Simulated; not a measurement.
## InGa₃N₄: 6 runs along one coordinate

System: InGa₃N₄ (8 atoms in the cell).
Method: DFT PBEsol, scalar-relativistic, plane waves, PAW, PAW set soft_1, no spin polarisation.

The 6 runs differ only in the geometry, by a shift of atoms along one path in a fixed cell. The shift s is measured from run 4: N5 moves along the Cartesian direction (0.00, 0.00, −1.00). The structure derives from a Materials Project entry.

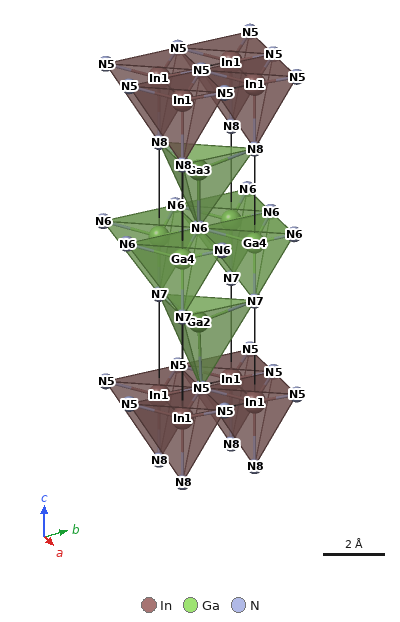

Figure 1. The structure of run 4 (polyhedral view of the cell of the calculation, seen slightly off an axis; polyhedra are completed across the faces of the cell; atoms are numbered from 1 in the order of the input).

### Input of run 4
```yaml
crystal:
  lattice:
    - [3.2642268246, 0.0, 0.0]
    - [-1.6321134123, 2.8269033538, 0.0]
    - [0.0, 0.0, 10.7145263962]
  atoms:
    - { symbol: In, position: [0.0, 0.0, 0.9978541489] }
    - { symbol: Ga, position: [0.6666666667, 0.3333333333, 0.2593606317] }
    - { symbol: Ga, position: [0.6666666667, 0.3333333333, 0.7380102985] }
    - { symbol: Ga, position: [0.0, 0.0, 0.4985443663] }
    - { symbol: "N", position: [0.6994689481, 0.3573462699, 0.0529766113] }
    - { symbol: "N", position: [0.6666666667, 0.3333333333, 0.5561033219] }
    - { symbol: "N", position: [0.0, 0.0, 0.3167123545] }
    - { symbol: "N", position: [0.0, 0.0, 0.7953598706] }
basis:
  ecutwfc: 420
kpoints:
  mp_grid: { grid: [9, 9, 4] }
hamiltonian:
  xc: pbesol
  pseudopotentials: { kind: paw, paw: { folder: soft_1 } }
scf:
  occupations: { method: gaussian, width: 0.05 }
output:
  forces: true
  stress: true
  eigenvalues: true
```

Command:
```bash
dft run input.yaml --threads 4 --pin off --max-ram 8192MiB --backend cpu --events-out ev --progress --plain --runs-dir out
```

Run 5 differs from it as follows:
```diff
-    - { symbol: "N", position: [0.6994689481, 0.3573462699, 0.0529766113] }
+    - { symbol: "N", position: [0.6994689481, 0.3573462699, 0.0440168126] }
```

### Results, with one run withheld

| run | shift s of N5 (Å) | free energy per atom, from the lowest run given (meV) | pressure (GPa) | gap on the mesh (eV) | force along the path (eV/Å) |
| --- | --- | --- | --- | --- | --- |
| 1 | −0.2880 | 0.00 | 0.21 | 0.63 | −0.166 |
| 2 | −0.1920 | 13.45 | 1.07 | 0.68 | −1.983 |
| 3 | −0.0960 | 45.60 | 2.41 | 0.65 | −3.302 |
| 4 | 0.0000 | 91.05 | 4.08 | 0.55 | −4.208 |
| 5 | 0.0960 | ? | ? | ? | ? |
| 6 | 0.1920 | 203.90 | 7.74 | 0.20 | −4.984 |

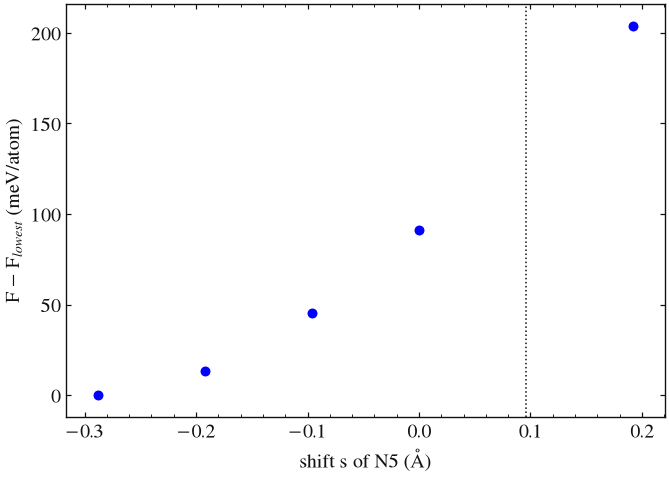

Figure 2. Free energy per atom of the runs given; the dotted line marks run 5.

Estimate the energy of run 5 from the others.

A cubic polynomial in the coordinate, fitted to the 5 runs given, misses them by at most 0.10 meV per atom. With x = s + 0.0768, it reads F = 53.686 + 439.77 x + 686.68 x² − 906.98 x³ (meV per atom). At run 5 it gives 145.50 meV per atom, and the run itself gives 145.16. The slope of the fit gives a force −dF/ds of −4.767 eV/Å along the path (summed over the atoms that move), and the printed forces give −4.755 eV/Å. The fit has no minimum inside this range. The gap on the mesh lies between 0.20 eV (run 6) and 0.68 eV (run 2); run 5 has 0.39 eV. These are gaps of this functional on this mesh, which can miss the band edges; they aren't the measured gap.

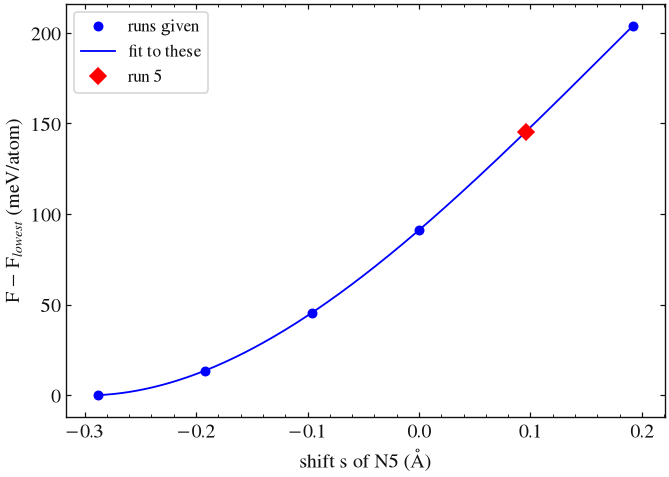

Figure 3. The fit and the withheld run.

### Output, shortened to warnings, some set-up lines, iterations and results (run 5)
```
Warning: [file] the record states the generating functional pbe (its physics header spells it `PBE`), which answers neither for hamiltonian.xc's functional nor for the pbesol family's — results may be inconsistent (PPs are generated against a specific XC)
Warning: [file] the record states the generating functional pbe (its physics header spells it `PBE`), which answers neither for hamiltonian.xc's functional nor for the pbesol family's — results may be inconsistent (PPs are generated against a specific XC)
Warning: [file] the record states the generating functional pbe (its physics header spells it `PBE`), which answers neither for hamiltonian.xc's functional nor for the pbesol family's — results may be inconsistent (PPs are generated against a specific XC)
Basis set: ecut = 420 eV, 1955 PW (Γ), exchange–correlation on 48×48×144 points (8 copies of the dense FFT grid, shifted against one another)
Symmetry: 1 space group operations
k-points: 163 of 324 (time reversal used)
Initial density: superposition of atomic densities (chi_scale 0.1, normalization cell, long waves kept (reshape's long-wave potential 0.36 eV rms))
[...]
SCF iter   1: F=—  HF=-18273.340085 eV  |F-HF|=—  |Δ(HF+E_count)|=         —  Δρ=9.67e-2  dr2=9.71e0  ethr=3.10e-3  ⟨swp⟩=6.1  Hψ=26756  notcnv=0  defer=1
SCF iter   2: F=—  HF=-18271.393561 eV  |F-HF|=—  |Δ(HF+E_count)|=    1.95e0  Δρ=4.71e-2  dr2=2.34e0  ethr=3.10e-3  ⟨swp⟩=2.1  Hψ=14283  notcnv=0  defer=540
SCF iter   3: F=—  HF=-18270.817849 eV  |F-HF|=—  |Δ(HF+E_count)|=   5.76e-1  Δρ=8.68e-3  dr2=8.38e-2  ethr=3.10e-3  ⟨swp⟩=2.8  Hψ=9967  notcnv=0  defer=541
SCF iter   4: F=—  HF=-18270.810247 eV  |F-HF|=—  |Δ(HF+E_count)|=   7.60e-3  Δρ=4.07e-3  dr2=1.04e-2  ethr=1.16e-4  ⟨swp⟩=2.5  Hψ=14836  notcnv=0  defer=491
SCF iter   5: F=—  HF=-18270.804691 eV  |F-HF|=—  |Δ(HF+E_count)|=   5.56e-3  Δρ=1.24e-3  dr2=2.07e-3  ethr=1.44e-5  ⟨swp⟩=2.0  Hψ=13275  notcnv=0  defer=328
SCF iter   6: F=—  HF=-18270.804858 eV  |F-HF|=—  |Δ(HF+E_count)|=   1.67e-4  Δρ=2.99e-4  dr2=1.33e-4  ethr=2.87e-6  ⟨swp⟩=2.1  Hψ=11882  notcnv=0  defer=328
SCF iter   7: F=—  HF=-18270.804892 eV  |F-HF|=—  |Δ(HF+E_count)|=   3.40e-5  Δρ=8.28e-5  dr2=6.94e-6  ethr=1.85e-7  ⟨swp⟩=2.0  Hψ=12493  notcnv=0  defer=328
SCF iter   8: F=—  HF=-18270.804901 eV  |F-HF|=—  |Δ(HF+E_count)|=   8.77e-6  Δρ=5.85e-5  dr2=2.09e-6  ethr=9.64e-9  ⟨swp⟩=2.0  Hψ=12615  notcnv=0  defer=328
SCF iter   9: F=—  HF=-18270.804899 eV  |F-HF|=—  |Δ(HF+E_count)|=   2.31e-6  Δρ=1.30e-5  dr2=1.67e-7  ethr=2.90e-9  ⟨swp⟩=2.0  Hψ=12519  notcnv=0  defer=328
SCF iter  10: F=-18270.804899 eV  HF=-18270.804899 eV  |F-HF|=6.33e-9  |Δ(HF+E_count)|=   2.48e-8  Δρ=3.39e-6  dr2=1.22e-8  ethr=1.39e-10  ⟨swp⟩=10.1  Hψ=30704  notcnv=0
SCF 1 converged in 10 iterations: F = -18270.804899 eV  dr2 = 1.22e-8
SCF converged after 10 iterations
Free energy (F): -18270.804899 eV
Harris-Foulkes:  -18270.804899 eV  (|F-HF|=6.33e-9)
Internal energy: -18270.804899 eV  (E = F + TS)
E sigma→0 (E₀):  -18270.804899 eV
Fermi energy:    10.448115 eV
--- Per-component energies (eV) ---
  E_band       = -23.242003
  E_kinetic    = 1071.931449
  E_local      = -5545.250272  (includes V_loc(G=0)·N_el)
  E_nonlocal   = 204.387421
  E_hartree    = 3204.743573
  E_xc         = -563.905079
  E_vxc        = -555.877162  (∫ρ·V_xc dr)
  E_paw        = -10503.783939  (= ΣΔE_a)
  E_vpaw       = -1607.925126  (= ΣTr[D̂ρ^β])
  E_aug_tail   = 0.003089  (compensation charges beyond the density's cutoff)
  E_ewald      = -6141.868377
  E_core_change = 2.937236  (= ΣΔE_core)
  E_smearing   = -0.000000  (= −TS)
  E_closure    = -0.000000  (closes the sum)
  Σ components = -18270.804899   (vs F -18270.804899, Δ=0.00e0)
--- Forces (eV/Å), atoms counted from 1 ---
  atom   1  In     1.38587539     1.85329839    -2.41134680
  atom   2  Ga     0.08034735     0.08029336    -1.21906344
  atom   3  Ga     0.00311132     0.00266413     0.68655220
  atom   4  Ga     0.00394306     0.00429801     0.90033417
  atom   5  N     -1.50218863    -1.97442211     4.75529973
  atom   6  N      0.00028993     0.00056080    -0.87300619
  atom   7  N      0.00803938     0.00972364    -0.94029452
  atom   8  N      0.02057615     0.02357728    -0.89845121
  max |Σ_I F_I| component: 2.39e-5 eV/Å
--- Stress (GPa, compression-positive) ---
        6.033742      -3.264365      -0.861294
       -3.264365      13.015524      -1.236297
       -0.861294      -1.236297      -1.350840
  P = ⅓ Tr σ = 5.8995 GPa (58.995 kbar)
```

The program warns: the PAW datasets were made with another functional.

Cost: 6 timed runs behind this (PBEsol single point; inputs of 8 atoms) took 6.3 to 7 s of wall time each (median 6.4 s), on 4 threads of AMD EPYC 9R45 (Zen 5). The hosts were shared, and the program was a development build.
